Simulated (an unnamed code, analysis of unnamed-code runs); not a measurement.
## NV (−1) in a 216-atom cell of C (Fd-3m)

Aim: the structure, spin and electronic states of NV in C (Fd-3m) with charge −1. The model is a cell of 216 host atoms with 1 site emptied and 1 N put on a site of the host.

Program: the unnamed code. Level of theory: plane-wave PAW DFT, PBE; relaxation and single points of a defect supercell at fixed charge in a uniform background. Results are calculated unless marked as measured.

**1. Set-up**

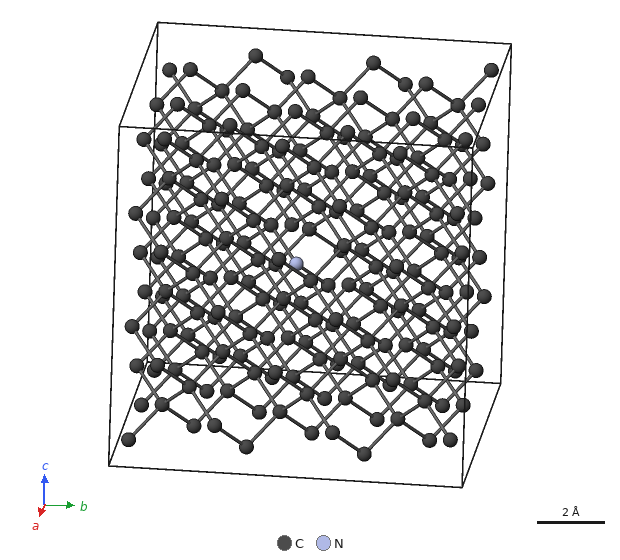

Start, viewed slightly off an axis; carbon dark grey, nitrogen light blue.

The cell holds 215 atoms: 214 C and 1 N. Cell: a = 10.715 Å, b = 10.715 Å, c = 10.715 Å, α = 90.0°, β = 90.0°, γ = 90.0°. It derives from C (space group Fd-3m). Nearest the centre at fractional (0.375, 0.375, 0.375): N105 at 0.77 Å, C16 at 1.95 Å, C78 at 1.95 Å, C31 at 1.95 Å, C106 at 1.95 Å, C108 at 1.95 Å, C107 at 1.95 Å, C35 at 2.64 Å. The cell carries charge −1.

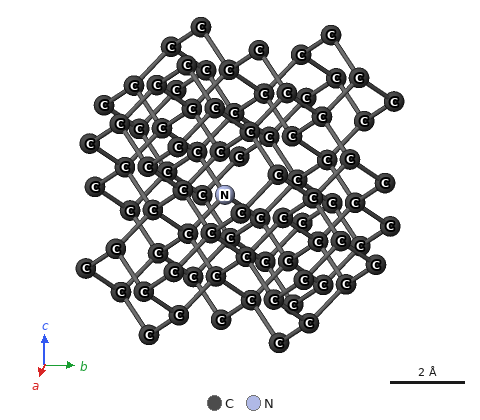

The atoms within 5 Å of the centre.

Known beforehand: the electronic dielectric constant, 5.85, and the static one, 5.85, computed on the host (DFPT, PBE).

The cell's shortest repeat is 10.7 Å.

The total moment is held at 2 μB.

**2. Relaxing the atoms, PBE**

Random displacements of about 0.05 Å break the site symmetry at the start, so that the relaxation can reach a distorted minimum if there is one. Forces are taken at the zone centre alone. The cell holds 1 electron more than the neutral one, with a uniform background that keeps it neutral on the whole. The moment is locked at 2 μB to get this spin state; other moments, where tried, are runs of their own.

qm1_M2.relax_smeared/input.yaml

```yaml
crystal:
  lattice:
    - [3.57156234, 0.0, 0.0]
    - [0.0, 3.57156234, 0.0]
    - [0.0, 0.0, 3.57156234]
  atoms:
    - { symbol: C, position: [0.0, 0.0, 0.0] }
    - { symbol: C, position: [0.0, 0.5, 0.5] }
    - { symbol: C, position: [0.5, 0.0, 0.5] }
    - { symbol: C, position: [0.5, 0.5, 0.0] }
    - { symbol: C, position: [0.25, 0.25, 0.25] }
    - { symbol: C, position: [0.25, 0.75, 0.75] }
    - { symbol: C, position: [0.75, 0.25, 0.75] }
    - { symbol: C, position: [0.75, 0.75, 0.25] }
  supercell: [3, 3, 3]
  defects: [{ vacancy: 108 }, { substitution: { at: 104, symbol: "N" } }]
total_charge: -1
basis:
  ecutwfc: 420
  xc_grid: 2
hamiltonian:
  xc: pbe
kpoints:
  mp_grid: { grid: [1, 1, 1] }
magnetization:
  spin_polarized: true
  initial_magnetization: 2
  spin_locking: { lock_magnetization: hard }
scf:
  occupations: { method: fermi_dirac, width: 0.01 }
  max_iter: 60
output:
  forces: true
  charged_corrections:
    epsilon: 5.85
    static_epsilon: 5.85
    defect_position: [0.375, 0.375, 0.375]
relax:
  f_tol: 0.01
  max_steps: 80
  random_displacement: { amplitude: 0.05, seed: 8696 }
checkpoint:
  write: "../qm1_M2.relax_smeared.run"
  compress: false
  write_wavefunctions: true
  write_every: 100000
```

Command:

```bash
$ dft run input.yaml --threads 12 --pin off --max-ram 56524MiB --backend cuda --events-out ev --progress --plain --runs-dir out
```

Numbers of over 12 decimals in the logs are rounded to 6 here.

What it wrote:

```text
[... repeated set-up lines and file paths are left out, and long positions are rounded to six places ...]
Engine: dft, aarch64-unknown-linux-gnu
Pseudopotentials: kind: paw
Pseudopotential: C, paw, valence charge 4, recommended cutoff 420 eV (normal), C.paw
Pseudopotential: N, paw, valence charge 5, recommended cutoff 420 eV (normal), N.paw
Functional definition: PBE
  parameter kappa = 0.804
  parameter beta = 0.066725
  exchange = pbe_x(kappa = kappa, mu = beta*pi^2/3)
  correlation = pbe_c(beta = beta)
[...]
Crystal: 215 atoms, lattice volume = 1230.094 Å³
Basis set: ecut = 420 eV, 23871 PW (Γ), exchange–correlation on 144×144×144 points (8 copies of the dense FFT grid, shifted against one another)
Bands: 647, of which v1, the nominal top of the filled ones, is band 431 counted from 1 (430 counted from 0)
Symmetry: 1 space group operations
k-points: 1
Non-local potential: C, projectors of the file, l = 0: 2, l = 1: 2, l = 2: 1
Non-local potential: N, projectors of the file, l = 0: 2, l = 1: 2, l = 2: 1
PAW form: soft (Blöchl's): semilocal exchange-correlation on the pseudo side does not see the compensation charge
PAW one-centre angular grid: C, 110 points (default); XC on 64 Gauss nodes
PAW one-centre angular grid: N, 110 points (default); XC on 64 Gauss nodes
Initial density: superposition of atomic densities (chi_scale 0.1, normalization cell, long waves kept (reshape's long-wave potential 0.20 eV rms))
Starting moments: Σ|m| = 2 μB on 215 of 215 sites
Initial wavefunctions: pseudopotential atomic-orbital guess
[...]
Functional: x = pbe(κ = 0.804, μ = 0.219515), c = pbe(β = 0.066725)
SCF iter   1: F=—  HF=-54076.119549 eV  |F-HF|=—  |Δ(HF+E_count)|=         —  Δρ=7.06e-2 (↑7.06e-2 ↓7.03e-2)  dr2=1.73e2  dr2_m=6.66e-1  M=2.000 μB ∫|m|=2.006 μB  β_m=0.30  ethr=3.10e-3  ⟨swp⟩=5.0  Hψ=5282  notcnv=0  defer=218
preconditioner: auto → Resta (q_TF=auto, 2.571 Å⁻¹)  ε∞=4.4  [insulator: Δε(μ)=0.685 eV  Ē_g=16.951 eV  σ=0.010 eV  W_gap=1.00  n_scr=364 (ndim 8)  ℏωp=31.1 eV  f_vac=0.000  D(μ)=0.00/eV (n_scr^D=0)  ε∞_Penn≈4.4]
spin=Collinear: Resta preconditioning applied to the charge; magnetization (m = ρ↑ − ρ↓) channel mixes plain (no charge-response kernel on spin).
SCF iter   2: F=—  HF=-54050.599404 eV  |F-HF|=—  |Δ(HF+E_count)|=    2.55e1  Δρ=5.14e-2 (↑5.14e-2 ↓5.13e-2)  dr2=9.33e1  dr2_m=3.66e-1  M=2.000 μB ∫|m|=2.016 μB  β_m=0.65  ethr=3.10e-3  ⟨swp⟩=3.0  Hψ=2366  notcnv=0  defer=418
[...]
SCF iter   8: F=-54021.621794 eV  HF=-54021.621794 eV  |F-HF|=1.79e-8  |Δ(HF+E_count)|=   4.05e-5  Δρ=7.12e-6 (↑6.93e-6 ↓7.12e-6)  dr2=1.67e-6  dr2_m=4.20e-8  M=2.000 μB ∫|m|=2.183 μB  ethr=2.90e-10  ⟨swp⟩=4.0  Hψ=3124  notcnv=0
SCF 1 converged in 8 iterations: F = -54021.621794 eV  dr2 = 1.67e-6
  greatest PAW one-centre occupation: 0.796 electrons in one spin orbital (limit 2), on the N atom at site 104 (counted from 0), in its partial waves of l = 0
relax step   1: F+E_penalty+E_count = -54021.62179423 eV  Δ(F+E_penalty+E_count) = +0.000e0 eV  max|allowed force component| = 3.202e0 eV/Å  Δτ_max = 0.0000 Å  (8 SCF iters, dr2 threshold 2.50e-6 eV, accepted)
[... the SCF cycles and remarks between the steps are left out from here to the last step ...]
relax step   2: F+E_penalty+E_count = -54031.76866887 eV  Δ(F+E_penalty+E_count) = -1.015e1 eV  max|allowed force component| = 1.958e0 eV/Å  Δτ_max = 0.1218 Å  (6 SCF iters, dr2 threshold 1.00e-4 eV, accepted)
relax step   3: F+E_penalty+E_count = -54034.24535468 eV  Δ(F+E_penalty+E_count) = -2.477e0 eV  max|allowed force component| = 1.074e0 eV/Å  Δτ_max = 0.0724 Å  (6 SCF iters, dr2 threshold 1.00e-4 eV, accepted)
relax step   4: F+E_penalty+E_count = -54034.30157802 eV  Δ(F+E_penalty+E_count) = -5.622e-2 eV  max|allowed force component| = 1.030e-1 eV/Å  Δτ_max = 0.0287 Å  (4 SCF iters, dr2 threshold 1.00e-4 eV, accepted)
relax step   5: F+E_penalty+E_count = -54034.30292264 eV  Δ(F+E_penalty+E_count) = -1.345e-3 eV  max|allowed force component| = 2.221e-2 eV/Å  Δτ_max = 0.0042 Å  (5 SCF iters, dr2 threshold 6.64e-7 eV, accepted)
[...]
SCF 6 converged in 4 iterations: F = -54034.303025 eV  dr2 = 3.99e-8
relax step   6: F+E_penalty+E_count = -54034.30302493 eV  Δ(F+E_penalty+E_count) = -1.023e-4 eV  max|allowed force component| = 2.663e-3 eV/Å  Δτ_max = 0.0014 Å  (4 SCF iters, accepted)
[...]
SCF converged after 4 iterations
[...]
- { symbol: C, position: [0.916989, 0.083392, 0.583267] }
    - { symbol: C, position: [0.916787, 0.250004, 0.416624] }
    - { symbol: C, position: [0.666877, 5.2939654969361904e-5, 0.666687] }
    - { symbol: C, position: [0.666778, 0.166706, 0.833451] }
    - { symbol: C, position: [0.833491, -2.5816029070335665e-5, 0.833302] }
    - { symbol: C, position: [0.833641, 0.166706, 0.666588] }
    - { symbol: C, position: [0.750179, 0.083407, 0.749989] }
    - { symbol: C, position: [0.749963, 0.249957, 0.916900] }
    - { symbol: C, position: [0.916755, 0.083262, 0.916565] }
    - { symbol: C, position: [0.917090, 0.249957, 0.749773] }
    - { symbol: C, position: [0.666428, 0.333411, 0.000482] }
    - { symbol: C, position: [0.667233, 0.499712, 0.166425] }
    - { symbol: C, position: [0.833286, 0.333272, 0.166769] }
    - { symbol: C, position: [0.833671, 0.499851, 5.133562262190561e-6] }
    - { symbol: C, position: [0.750277, 0.416716, 0.083316] }
    - { symbol: C, position: [0.750261, 0.583332, 0.250195] }
    - { symbol: C, position: [0.916787, 0.416535, 0.250093] }
    - { symbol: C, position: [0.916990, 0.583178, 0.083480] }
    - { symbol: C, position: [0.666080, 0.333781, 0.333869] }
    - { symbol: C, position: [0.666624, 0.499981, 0.500069] }
    - { symbol: C, position: [0.833511, 0.333387, 0.499987] }
    - { symbol: C, position: [0.833511, 0.499899, 0.333476] }
    - { symbol: C, position: [0.749834, 0.416775, 0.416863] }
    - { symbol: C, position: [0.750135, 0.583165, 0.583253] }
    - { symbol: C, position: [0.917064, 0.416642, 0.583219] }
    - { symbol: C, position: [0.917064, 0.583130, 0.416731] }
    - { symbol: C, position: [0.667823, 0.333775, 0.667634] }
    - { symbol: C, position: [0.666952, 0.499989, 0.833531] }
    - { symbol: C, position: [0.833772, 0.333387, 0.833582] }
    - { symbol: C, position: [0.833721, 0.499989, 0.666762] }
    - { symbol: C, position: [0.750735, 0.416583, 0.750546] }
    - { symbol: C, position: [0.750241, 0.583297, 0.916797] }
    - { symbol: C, position: [0.916885, 0.416558, 0.916695] }
    - { symbol: C, position: [0.916987, 0.583298, 0.750051] }
    - { symbol: C, position: [0.666877, 0.666599, 0.000142] }
    - { symbol: C, position: [0.666778, 0.833362, 0.166794] }
    - { symbol: C, position: [0.833642, 0.666499, 0.166794] }
    - { symbol: C, position: [0.833492, 0.833213, 6.318698311285034e-5] }
    - { symbol: C, position: [0.750179, 0.749900, 0.083496] }
    - { symbol: C, position: [0.749963, 0.916811, 0.250045] }
[...]
- { symbol: C, position: [0.750736, 0.750458, 0.416672] }
    - { symbol: C, position: [0.750241, 0.916708, 0.583386] }
    - { symbol: C, position: [0.916987, 0.749962, 0.583386] }
    - { symbol: C, position: [0.916884, 0.916606, 0.416647] }
    - { symbol: C, position: [0.666876, 0.666598, 0.666687] }
    - { symbol: C, position: [0.666869, 0.833298, 0.833387] }
    - { symbol: C, position: [0.833577, 0.666591, 0.833387] }
    - { symbol: C, position: [0.833577, 0.833298, 0.666680] }
    - { symbol: C, position: [0.750216, 0.749938, 0.750027] }
    - { symbol: C, position: [0.750146, 0.916641, 0.916730] }
    - { symbol: C, position: [0.916920, 0.749868, 0.916730] }
    - { symbol: C, position: [0.916920, 0.916641, 0.749957] }
```

Run time: 9.3 s. Hardware: 1 × NVIDIA GB200 with 12 threads of Arm Neoverse V2, shared host; peak memory 2.1 GiB.

Relaxation path:

```csv
step,energy less that of the first step (eV),largest force component (eV/Å)
1,0.0000,3.2018
2,-10.1469,1.9584
3,-12.6236,1.0744
4,-12.6798,0.1030
5,-12.6811,0.0222
6,-12.6812,0.0027
```

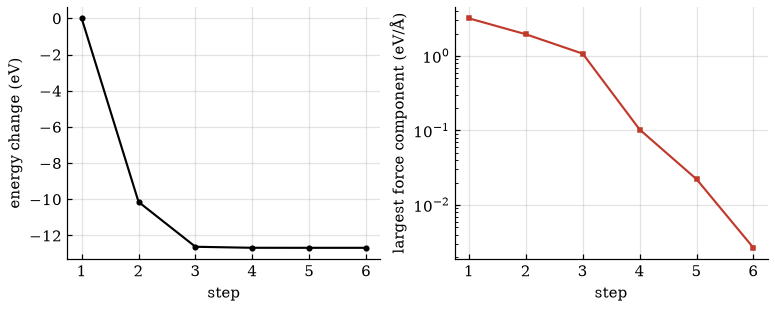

Energy and largest force along the relaxation.

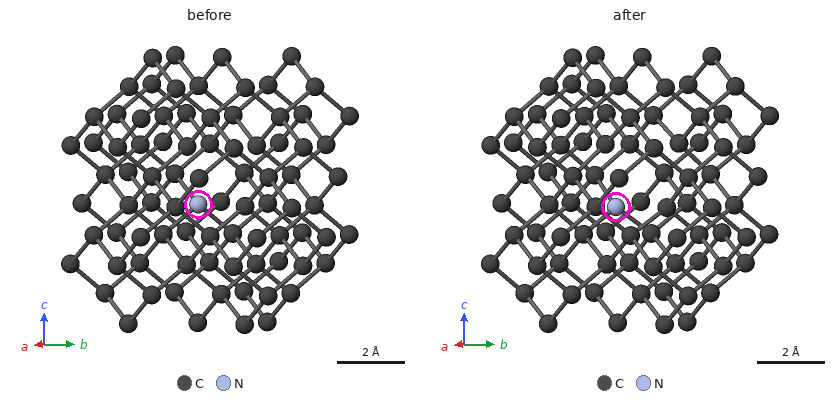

Before and after: the atoms that start within 5 Å of the centre. N105, which moves most, is ringed if it is among them.

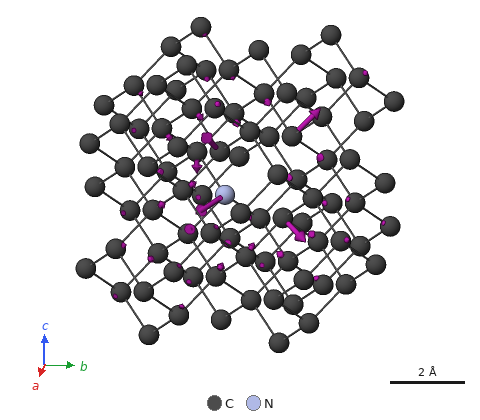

Displacements in the relaxation from the typed sites near the centre, exaggerated, the mean shift taken out; the longest in the cell stands for 0.15 Å.

The atoms that moved most (Å, from the sites as typed, ahead of the random displacement, the mean shift of all atoms taken out):

```csv
atom,dx,dy,dz,length
N105,-0.085,-0.085,-0.085,0.147
C106,-0.039,0.065,0.065,0.101
C107,0.066,-0.039,0.065,0.101
C108,0.066,0.065,-0.039,0.101
C31,0.001,-0.044,0.001,0.044
C16,0.001,0.001,-0.044,0.044
C78,-0.044,0.001,0.001,0.044
C102,0.011,-0.014,0.020,0.027
```

The largest force component ends at 0.0027 eV/Å, within the tolerance of 0.01 eV/Å. The energy fell by 12.68 eV, counted from the randomly displaced start.

Neighbours of the ideal centre at the end:

```csv
atom,distance (Å)
N105,0.920
C31,1.933
C16,1.934
C78,1.936
C106,2.044
C108,2.046
C107,2.047
C36,2.613
C35,2.614
C98,2.615
C82,2.616
C99,2.617
C84,2.617
C40,2.619
C39,2.619
C102,2.620
```

**3. Levels and charges at this geometry**

This run also reports how far each state near the gap is spread, and the spin density at the nuclei.

qm1_M2.point/input.yaml

```yaml
crystal:
  checkpoint: "../qm1_M2.relax_smeared.run"
  host: checkpoint
total_charge: -1
basis:
  ecutwfc: 420
  xc_grid: 2
hamiltonian:
  xc: pbe
kpoints:
  mp_grid: { grid: [1, 1, 1] }
magnetization:
  spin_polarized: true
  initial_magnetization: 2
  spin_locking: { lock_magnetization: hard }
scf:
  occupations: { method: fermi_dirac, width: 0.01 }
  max_iter: 60
output:
  forces: true
  eigenvalues: true
  charged_corrections:
    epsilon: 5.85
    static_epsilon: 5.85
    defect_position: [0.375, 0.375, 0.375]
  eigenstates: { localisation: true }
  populations: true
  efg: {}
  band_densities: [{ bands: [v1, v1] }, { bands: [c1, c1] }]
  write_density: true
  write_potential: true
  volumetric_format: npy
checkpoint:
  read: "../qm1_M2.relax_smeared.run"
  write: "../qm1_M2.point.run"
  compress: false
  write_wavefunctions: false
  write_every: 100000
```

What it wrote:

```text
Warning: the atoms were moved onto the symmetric positions of the space group found under crystal.symmetry.tolerance 1.0e-5 (fractional; no operation is sought that the atoms, as they stand in a round [...]
Warning: checkpoint.read: the run can stay near the saved state's solution: 56 site(s) moved relative to the saved geometry (max |Δs| = 7.611e-6 fractional); the SCF starts from the saved state under  [...]
[...]
SCF 1 converged in 3 iterations: F = -54034.303026 eV  dr2 = 9.59e-10
[...]
SCF converged after 3 iterations
[...]
spilling = 0.003602 (of n_electrons = 862.000000)
--- Band densities, each state counted as filled ---
[...]
```

Wall time 7.3 s (1 × NVIDIA GB200 with 12 threads); peak memory 1.8 GiB.

States next to the filling edge at the first k-point, on the run's own zero (eigenstates.tsv). The participation number counts the atoms that a state is spread over, of 215; bands count from 0.

```csv
spin,band,energy (eV),occupation,participation,largest share on,share
down,424,11.832,1.00,131.5,C115,0.02
down,425,12.132,1.00,9.5,N105,0.30
down,426,13.003,1.00,174.9,C106,0.02
down,427,13.021,1.00,207.2,C108,0.01
down,428,13.021,1.00,207.2,C107,0.01
down,429,14.353,1.00,11.1,N105,0.20
down,430,16.203,0.00,5.9,C107,0.38
down,431,16.203,0.00,5.9,C106,0.31
down,432,17.272,0.00,196.0,C70,0.01
down,433,17.272,0.00,196.0,C166,0.01
down,434,17.297,0.00,192.5,C5,0.01
up,426,12.894,1.00,130.5,N105,0.05
up,427,12.983,1.00,197.1,C107,0.02
up,428,12.983,1.00,197.1,C106,0.02
up,429,13.845,1.00,10.6,N105,0.27
up,430,14.997,1.00,5.7,C107,0.31
up,431,14.997,1.00,5.7,C108,0.39
up,432,17.268,0.00,196.5,C70,0.01
up,433,17.268,0.00,196.5,C166,0.01
up,434,17.286,0.00,192.5,C5,0.01
up,435,17.321,0.00,186.0,C166,0.01
up,436,17.321,0.00,186.0,C207,0.01
```

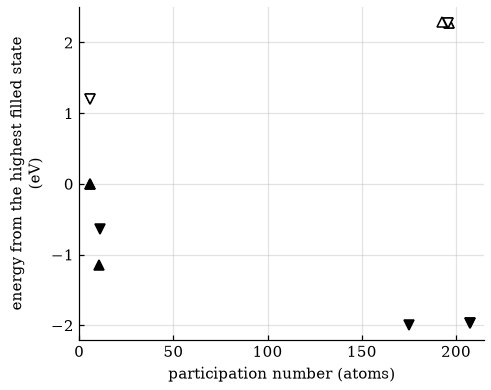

States next to the filling edge at the first k-point: energy against spread. Filled marks are occupied, open marks empty; triangles up and down are the spins.

Under PBE at the zone centre alone, the highest filled state is spin up, spread over 6 of 215 atoms, and the lowest empty one, 1.21 eV above it, is spin down, spread over 6 of 215 atoms.

The largest moments in the atoms' spheres: C106 0.25, C107 0.25, C108 0.25, C59 0.02, C92 0.02, C44 0.02 μB.

Contact couplings A = (2/3) μ0 ge μB gN μN ρs / (2S h), for each element's most abundant magnetic isotope:

```csv
atom,isotope,distance from the centre (Å),contact spin density (e/Å³),A (MHz)
C106,13C,2.04,1.41,117.2
C107,13C,2.05,1.41,117.2
C108,13C,2.05,1.41,117.2
C44,13C,4.07,0.176,14.6
C59,13C,4.07,0.176,14.6
C92,13C,4.07,0.176,14.6
C122,13C,4.07,0.176,14.6
C153,13C,4.07,0.176,14.6
C169,13C,4.07,0.176,14.6
C136,13C,4.46,0.166,13.8
```

From the caveats of place-levels on the PBE run of this state at the zone centre alone, each cut to its opening words:

- charge −1 (2 μB): its only k-point is the zone centre, where a defect's energies can be off by tenths of an eV or more
- charge −1 (2 μB): flagged: stability check not made

**4. Summary of results**

| Property | Result |
| --- | --- |
| charge | −1 |
| total moment | 2.00 μB, locked in the input |
| energy gained in the first finished relaxation of this state as set up | 12.68 eV, from the randomly displaced start |
| largest displacement from the ideal sites | 0.15 Å |
| atoms nearest to the centre | N 0.92, C 1.93, C 1.93, C 1.94, C 2.04, C 2.05, C 2.05 Å |
| highest filled state at the first k-point | spin up, spread over 6 of 215 atoms |
| lowest empty state at the first k-point | 1.21 eV above it, spin down, spread over 6 of 215 atoms |
| largest contact hyperfine coupling | 117 MHz (13C, C106) |

In words: At charge −1 the cell relaxes by 12.68 eV from its start (a figure that depends in part on that start) in its first finished relaxation; after the last one (PBE) atoms stand up to 0.15 Å from the ideal sites; at the first k-point the highest filled state is spread over 6 of 215 atoms and the lowest empty one lies 1.21 eV above it. place-levels (PBE) holds charge −1 at 2 μB. The energy fell by 12.681 eV from the randomly displaced start; against the sites as typed, N105 ends farthest off, by 0.15 Å, once the mean shift is taken out. Against a neutral run at the same places, place-levels reads the difference in charge as narrow (1.59 Å where it is widest against the cell, wide from 1.86 Å); the carrier so read can be that of either run. What this leaves open: PBE makes the gap too small and tends to spread out bound carriers.

[Logs are printed without paths, hosts, clocks, repeated set-up lines and the standing remarks that a program may print on its own settings, such as how far it seeks lower states.]

[Hosts, paths, dates, database ids (printed as entryN), source tags and the programs' standing remarks are cut or masked in the printed files.]

[A defect's name tells the site on which it was built; relaxed atoms can leave that site.]

[For some hosts the program warned that the k-mesh of the response run may be too coarse for force constants and the static dielectric constant; such warnings are not shown here.]
